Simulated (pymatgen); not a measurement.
# Simulated neutron powder pattern of CeRh₂As₂

CeRh₂As₂ in the tetragonal space group P4/nmm, with a = 4.296 Å and c = 9.876 Å (computed by DFT). What is shown is a simulation from the crystal structure: neutrons of 1.1545 Å, from 0° to 55°, kinematic theory, B factors of 0.9 to 1.3 Å². Lines under 2 % of the strongest are left out.

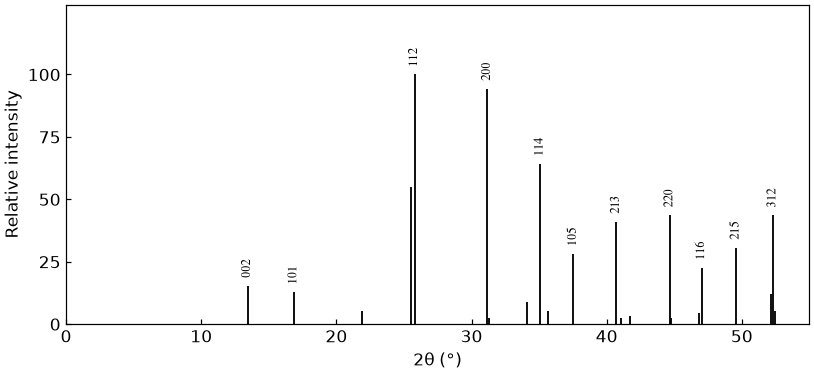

The highest line, (112), stands at 2θ = 25.78° (d = 2.587 Å). The next strongest, (200) at 31.18°, reaches 94 % of it. The first line, (002) at 13.43°, comes from the widest-spaced planes that reflect noticeably, 4.938 Å apart.

Measured cost: 2.3 s on 1 thread of AMD EPYC 7R43 (Zen 3), shared host (pymatgen, neutron powder pattern, CeAs2Rh2).
